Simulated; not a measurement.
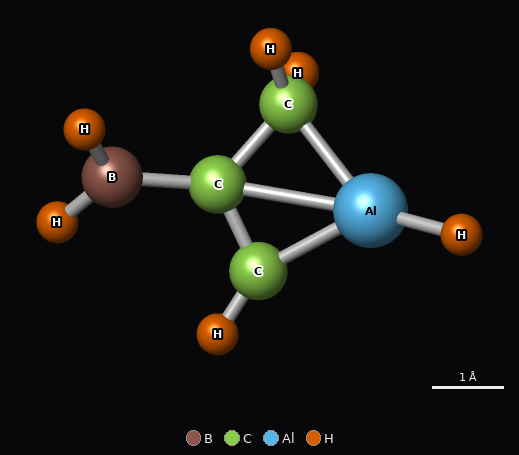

The starting structure (ball-and-stick view, seen on its broad side). Sticks mark near contacts.

Molecular dynamics, with input and output: C$_{3}$H$_{6}$AlB (part 1 of 2)

The run: molecular dynamics of C$_{3}$H$_{6}$AlB. Method and program: RKS revPBE/def2-SVP.

The geometry comes from this level: PBE0-D4/def2-TZVP.

**Input file**
```yaml
crystal:
  periodic: [false, false, false]
  atoms:
    - {symbol: B, position_ang: [1.316075, 1.241322, -0.224601]}
    - {symbol: C, position_ang: [0.074354, 0.381620, 0.047979]}
    - {symbol: C, position_ang: [-0.221907, 0.021296, 1.335462]}
    - {symbol: Al, position_ang: [-1.065016, -1.514347, 0.564003]}
    - {symbol: C, position_ang: [-0.753813, -0.362261, -0.996256]}
    - {symbol: H, position_ang: [1.520447, 2.234520, 0.411001]}
    - {symbol: H, position_ang: [2.121811, 0.882487, -1.036573]}
    - {symbol: H, position_ang: [0.219341, 0.521098, 2.191782]}
    - {symbol: H, position_ang: [-1.347194, -3.033789, 0.929714]}
    - {symbol: H, position_ang: [-0.200927, -0.679419, -1.882945]}
    - {symbol: H, position_ang: [-1.597869, 0.250471, -1.318967]}
basis:
  gaussian: {orbitals: def2-SVP}
hamiltonian: {xc: {name: revPBE}}
md: {timestep: 0.5 fs, n_steps: 20, ensemble: nve, temperature: 700, initial_velocities: maxwell_boltzmann, seed: 939}
```

Command:
```bash
dft run in.yaml --threads 2 --pin off --events-out ev --progress --plain --max-ram 4352MiB
```

**Output**
```
Functional definition: revPBE
  name "revPBE"
  cite "Zhang & Yang, Phys. Rev. Lett. 80, 890 (1998) doi:10.1103/PhysRevLett.80.890"
  cite "Perdew, Burke & Ernzerhof, Phys. Rev. Lett. 77, 3865 (1996) doi:10.1103/PhysRevLett.77.3865"
  parameter kappa = 1.245
  parameter beta = 0.06672455060314922
  exchange = pbe_x(kappa = kappa, mu = beta*pi^2/3)
  correlation = pbe_c(beta = beta)
1169 factors; their error is unknown
mean field evaluation 1: about -10460.3368 eV, gradient 6.4e1 eV
mean field evaluation 2: about -10406.2423 eV, gradient 1.4e2 eV
mean field evaluation 4: about -10471.6967 eV, gradient 1.7e1 eV
mean field evaluation 8: about -10472.4084 eV, gradient 1.5e-1 eV
mean field evaluation 16: about -10472.3506 eV, gradient 1.7e-3 eV
mean field -10472.35056231 eV, -384.8517847506 hartree, gradient 5.9e-5 eV, S^2 0.000000; 0 other end points of the search recorded, 0 dependent functions left out
the calculation of the forces begins
reference -10472.35061521 eV, -384.8517866947 hartree; 21, 21 occupied and 83, 83 virtual orbitals, 1169 factors
md step     0: t =     0.00 fs  T =   700.0 K  F+E_penalty+E_count = -10472.35056231 eV  E_kin = 0.814338 eV  conserved = -10471.53622431 eV  (29 SCF iters)
these checks for a lower state are left out or cut short: starts, cluster_reference, orbital_swaps, neighbouring_geometries, increment
1169 factors; their error is unknown
mean field -10472.34878193 eV, -384.8517193231 hartree, gradient 2.3e-5 eV, S^2 0.000000; 0 other end points of the search recorded, 0 dependent functions left out
[... from here on the field's lines of each further geometry are left out, up to the last ...]
md step     1: t =     0.50 fs  T =   698.6 K  F+E_penalty+E_count = -10472.34878193 eV  E_kin = 0.812696 eV  conserved = -10471.53608619 eV  (32 SCF iters)
md step     2: t =     1.00 fs  T =   669.1 K  F+E_penalty+E_count = -10472.31381621 eV  E_kin = 0.778383 eV  conserved = -10471.53543283 eV  (32 SCF iters)
md step     3: t =     1.50 fs  T =   619.8 K  F+E_penalty+E_count = -10472.25558644 eV  E_kin = 0.721092 eV  conserved = -10471.53449483 eV  (32 SCF iters)
md step     4: t =     2.00 fs  T =   563.0 K  F+E_penalty+E_count = -10472.18848479 eV  E_kin = 0.654913 eV  conserved = -10471.53357160 eV  (32 SCF iters)
md step     5: t =     2.50 fs  T =   510.5 K  F+E_penalty+E_count = -10472.12678102 eV  E_kin = 0.593860 eV  conserved = -10471.53292114 eV  (32 SCF iters)
md step     6: t =     3.00 fs  T =   471.0 K  F+E_penalty+E_count = -10472.08064486 eV  E_kin = 0.547978 eV  conserved = -10471.53266693 eV  (32 SCF iters)
md step     7: t =     3.50 fs  T =   448.2 K  F+E_penalty+E_count = -10472.05418571 eV  E_kin = 0.521413 eV  conserved = -10471.53277248 eV  (32 SCF iters)
md step     8: t =     4.00 fs  T =   440.8 K  F+E_penalty+E_count = -10472.04586427 eV  E_kin = 0.512758 eV  conserved = -10471.53310599 eV  (32 SCF iters)
md step     9: t =     4.50 fs  T =   444.3 K  F+E_penalty+E_count = -10472.05039254 eV  E_kin = 0.516859 eV  conserved = -10471.53353305 eV  (32 SCF iters)
md step    10: t =     5.00 fs  T =   452.9 K  F+E_penalty+E_count = -10472.06080261 eV  E_kin = 0.526835 eV  conserved = -10471.53396788 eV  (32 SCF iters)
md step    11: t =     5.50 fs  T =   460.3 K  F+E_penalty+E_count = -10472.06989552 eV  E_kin = 0.535532 eV  conserved = -10471.53436360 eV  (32 SCF iters)
md step    12: t =     6.00 fs  T =   461.1 K  F+E_penalty+E_count = -10472.07113498 eV  E_kin = 0.536460 eV  conserved = -10471.53467482 eV  (32 SCF iters)
md step    13: t =     6.50 fs  T =   451.0 K  F+E_penalty+E_count = -10472.05951685 eV  E_kin = 0.524693 eV  conserved = -10471.53482374 eV  (32 SCF iters)
md step    14: t =     7.00 fs  T =   428.2 K  F+E_penalty+E_count = -10472.03283648 eV  E_kin = 0.498125 eV  conserved = -10471.53471197 eV  (32 SCF iters)
md step    15: t =     7.50 fs  T =   394.4 K  F+E_penalty+E_count = -10471.99314043 eV  E_kin = 0.458857 eV  conserved = -10471.53428339 eV  (32 SCF iters)
md step    16: t =     8.00 fs  T =   355.7 K  F+E_penalty+E_count = -10471.94739867 eV  E_kin = 0.413785 eV  conserved = -10471.53361378 eV  (32 SCF iters)
md step    17: t =     8.50 fs  T =   320.8 K  F+E_penalty+E_count = -10471.90615933 eV  E_kin = 0.373222 eV  conserved = -10471.53293751 eV  (32 SCF iters)
md step    18: t =     9.00 fs  T =   298.6 K  F+E_penalty+E_count = -10471.87990592 eV  E_kin = 0.347365 eV  conserved = -10471.53254141 eV  (30 SCF iters)
md step    19: t =     9.50 fs  T =   294.1 K  F+E_penalty+E_count = -10471.87474788 eV  E_kin = 0.342173 eV  conserved = -10471.53257493 eV  (32 SCF iters)
the calculation of the forces begins
reference -10471.89022623 eV, -384.8348677119 hartree; 21, 21 occupied and 83, 83 virtual orbitals, 1169 factors
1169 factors; their error is unknown
mean field evaluation 192: about -10471.8901 eV, gradient 2.2e-1 eV
mean field -10471.89017182 eV, -384.8348657123 hartree, gradient 2.4e-5 eV, S^2 0.000000; 1 other end points of the search recorded, 0 dependent functions left out
the calculation of the forces begins
reference -10471.89022623 eV, -384.8348677119 hartree; 21, 21 occupied and 83, 83 virtual orbitals, 1169 factors
md step    20: t =    10.00 fs  T =   307.1 K  F+E_penalty+E_count = -10471.89017182 eV  E_kin = 0.357217 eV  conserved = -10471.53295530 eV  (30 SCF iters)
```

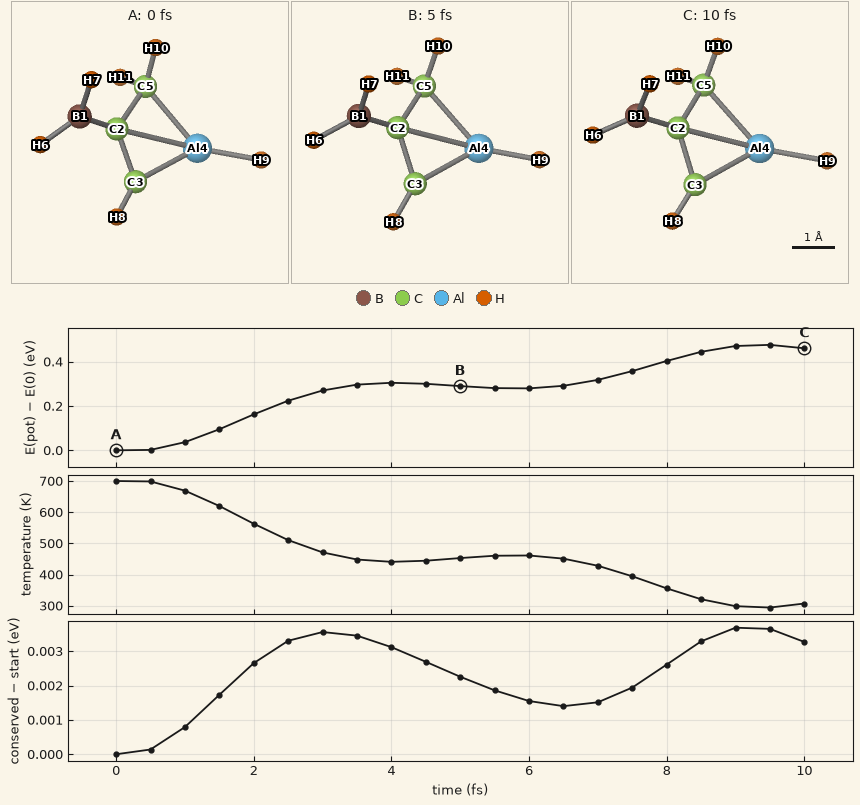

Frames of the molecular dynamics (ball-and-stick, seen at a tilt) above the curves, on which the letters mark them. The trajectory kept here has 21 frames over 10 fs. The temperature starts at 700 K, ranges from 294 to 700 K and averages 384 K over the second half. The potential energy ends 0.460 eV above its first value. The conserved quantity stays within 0.0037 eV. After an unweighted best fit of the last frame on the first, the root-mean-square displacement is 0.15 Å, and H6 has moved furthest (0.26 Å).

```
Total energy: -10471.89022623 eV, -384.8348677119 hartree
Atom 0 at     1.292653     1.308204    -0.246795 Å, force     1.978577    -1.125398    -1.185246 eV/Å
Atom 1 at     0.116202     0.355580     0.026706 Å, force     0.006043     0.639398     2.013929 eV/Å
Atom 2 at    -0.146822     0.041982     1.410294 Å, force    -1.251619    -1.128244    -3.272227 eV/Å
Atom 3 at    -1.115754    -1.564508     0.568327 Å, force     0.321056     0.473135     0.497643 eV/Å
Atom 4 at    -0.734070    -0.321495    -1.032744 Å, force     0.989749    -1.920763     1.489495 eV/Å
Atom 5 at     1.468920     2.402359     0.162230 Å, force    -0.307220     0.873751     0.526647 eV/Å
Atom 6 at     2.367581     0.926212    -0.916569 Å, force    -1.478446     0.174031     0.645430 eV/Å
Atom 7 at     0.106203     0.646541     2.276338 Å, force     0.579257     0.185117     0.349949 eV/Å
Atom 8 at    -1.497791    -3.167584     0.950278 Å, force     0.226613     0.790685    -0.225845 eV/Å
Atom 9 at    -0.220308    -0.732271    -1.909626 Å, force     0.341144    -0.016020    -0.384472 eV/Å
Atom 10 at    -1.528287     0.303580    -1.349777 Å, force    -1.405154     1.054310    -0.455303 eV/Å
Dipole moment:    -0.224131    -0.067399    -0.025537 e Å
```

**Trajectory as extended XYZ (Å, eV, eV/Å), 21 frames, from step=0 to step=20**
```
11
Properties=species:S:1:pos:R:3:forces:R:3 step=0 time_fs=0.0 energy=-10472.35056 temperature=700.0
B     1.3161    1.2413   -0.2246   -0.0314  -0.0093  -0.0227
C     0.0744    0.3816    0.0480    0.1162   0.2816  -0.7085
C    -0.2219    0.0213    1.3355   -0.2572  -0.2088   0.7941
Al   -1.0650   -1.5143    0.5640   -0.2934  -0.4303   0.1425
C    -0.7538   -0.3623   -0.9963    0.0156  -0.1223   0.0316
H     1.5204    2.2345    0.4110    0.1010   0.4480   0.2523
H     2.1218    0.8825   -1.0366    0.3713  -0.1426  -0.3368
H     0.2193    0.5211    2.1918    0.2112   0.2670   0.5339
H    -1.3472   -3.0338    0.9297   -0.0221  -0.2406   0.0484
H    -0.2009   -0.6794   -1.8829    0.2633  -0.1746  -0.5324
H    -1.5979    0.2505   -1.3190   -0.4744   0.3320  -0.2024
11
Properties=species:S:1:pos:R:3:forces:R:3 step=1 time_fs=0.5 energy=-10472.34878 temperature=698.6
B     1.3140    1.2421   -0.2272   -0.2224   0.4159   0.4431
C     0.0764    0.3793    0.0446    0.1077   0.3247  -0.3451
C    -0.2173    0.0227    1.3405   -0.2722  -0.2011   0.5515
Al   -1.0678   -1.5178    0.5641   -0.1840  -0.0405   0.1185
C    -0.7509   -0.3598   -0.9972   -0.5308   0.1163  -0.0761
H     1.5282    2.2530    0.4001   -0.0179   0.2106   0.1421
H     2.1211    0.8965   -1.0131    0.7076  -0.3409  -0.7078
H     0.2110    0.5317    2.2040    0.1792   0.1873   0.3629
H    -1.3508   -3.0184    0.9262   -0.0690  -0.4875   0.1023
H    -0.2020   -0.6854   -1.8820    0.2770  -0.1579  -0.5710
H    -1.6096    0.2642   -1.3255    0.0249  -0.0269  -0.0204
11
Properties=species:S:1:pos:R:3:forces:R:3 step=2 time_fs=1.0 energy=-10472.31382 temperature=669.1
B     1.3118    1.2430   -0.2297   -0.4026   0.8260   0.8726
C     0.0784    0.3771    0.0411    0.0998   0.3689   0.0136
C    -0.2128    0.0240    1.3457   -0.2736  -0.1708   0.3425
Al   -1.0705   -1.5213    0.5643   -0.0746   0.3450   0.0915
C    -0.7480   -0.3574   -0.9981   -0.9921   0.2975  -0.2091
H     1.5360    2.2720    0.3895   -0.1371  -0.0254   0.0379
H     2.1220    0.9097   -0.9912    1.0334  -0.5246  -1.0457
H     0.2031    0.5427    2.2171    0.1360   0.0876   0.1620
H    -1.3546   -3.0042    0.9230   -0.1174  -0.7349   0.1568
H    -0.2024   -0.6918   -1.8825    0.2613  -0.1239  -0.5617
H    -1.6212    0.2779   -1.3320    0.4671  -0.3453   0.1398
11
Properties=species:S:1:pos:R:3:forces:R:3 step=3 time_fs=1.5 energy=-10472.25559 temperature=619.8
B     1.3096    1.2441   -0.2320   -0.5341   1.1893   1.2200
C     0.0805    0.3750    0.0376    0.0918   0.4129   0.3609
C    -0.2083    0.0254    1.3509   -0.2703  -0.1279   0.1560
Al   -1.0733   -1.5248    0.5644    0.0323   0.7136   0.0642
C    -0.7454   -0.3549   -0.9990   -1.3476   0.4069  -0.3583
H     1.5434    2.2909    0.3790   -0.2519  -0.2452  -0.0528
H     2.1254    0.9217   -0.9719    1.3060  -0.6765  -1.3124
H     0.1955    0.5540    2.2306    0.0901  -0.0226  -0.0515
H    -1.3587   -2.9917    0.9201   -0.1651  -0.9705   0.2088
H    -0.2021   -0.6985   -1.8842    0.2185  -0.0731  -0.5056
H    -1.6317    0.2908   -1.3382    0.8303  -0.6071   0.2707
11
Properties=species:S:1:pos:R:3:forces:R:3 step=4 time_fs=2.0 energy=-10472.18849 temperature=563.0
B     1.3072    1.2454   -0.2340   -0.5762   1.4808   1.4469
C     0.0825    0.3730    0.0341    0.0827   0.4551   0.6916
C    -0.2039    0.0266    1.3562   -0.2695  -0.0820  -0.0195
Al   -1.0760   -1.5282    0.5645    0.1339   1.0510   0.0395
C    -0.7430   -0.3523   -1.0001   -1.5945   0.4436  -0.5145
H     1.5502    2.3093    0.3683   -0.3584  -0.4384  -0.1254
H     2.1319    0.9321   -0.9557    1.4809  -0.7815  -1.4739
H     0.1881    0.5652    2.2440    0.0487  -0.1339  -0.2608
H    -1.3632   -2.9815    0.9177   -0.2089  -1.1797   0.2550
H    -0.2014   -0.7053   -1.8872    0.1538  -0.0078  -0.4090
H    -1.6402    0.3022   -1.3438    1.1074  -0.8072   0.3702
11
Properties=species:S:1:pos:R:3:forces:R:3 step=5 time_fs=2.5 energy=-10472.12678 temperature=510.5
B     1.3047    1.2471   -0.2357   -0.4977   1.6856   1.5314
C     0.0846    0.3710    0.0309    0.0716   0.4939   1.0011
C    -0.1996    0.0279    1.3615   -0.2766  -0.0418  -0.1946
Al   -1.0788   -1.5315    0.5647    0.2270   1.3427   0.0210
C    -0.7410   -0.3496   -1.0012   -1.7405   0.4142  -0.6673
H     1.5561    2.3266    0.3574   -0.4540  -0.5988  -0.1785
H     2.1420    0.9405   -0.9431    1.5240  -0.8309  -1.5101
H     0.1808    0.5761    2.2568    0.0171  -0.2378  -0.4515
H    -1.3681   -2.9742    0.9159   -0.2457  -1.3479   0.2918
H    -0.2002   -0.7122   -1.8912    0.0750   0.0675  -0.2827
H    -1.6461    0.3117   -1.3485    1.2997  -0.9467   0.4394
11
Properties=species:S:1:pos:R:3:forces:R:3 step=6 time_fs=3.0 energy=-10472.08065 temperature=471.0
B     1.3021    1.2491   -0.2371   -0.2883   1.8005   1.4744
C     0.0867    0.3691    0.0278    0.0581   0.5279   1.2864
C    -0.1953    0.0292    1.3667   -0.2949  -0.0141  -0.3774
Al   -1.0815   -1.5347    0.5649    0.3086   1.5754   0.0118
C    -0.7393   -0.3468   -1.0025   -1.7967   0.3286  -0.8048
H     1.5610    2.3425    0.3461   -0.5367  -0.7237  -0.2120
H     2.1557    0.9470   -0.9340    1.4221  -0.8244  -1.4221
H     0.1736    0.5864    2.2684   -0.0014  -0.3275  -0.6124
H    -1.3737   -2.9701    0.9149   -0.2723  -1.4618   0.3159
H    -0.1989   -0.7189   -1.8959   -0.0095   0.1473  -0.1399
H    -1.6489    0.3190   -1.3521    1.4111  -1.0283   0.4802
```

Run time: the run behind this (11 atoms in its input) took 38 s of wall time on 2 threads of Arm Neoverse V2. The host was shared with other jobs. The program was a development build.
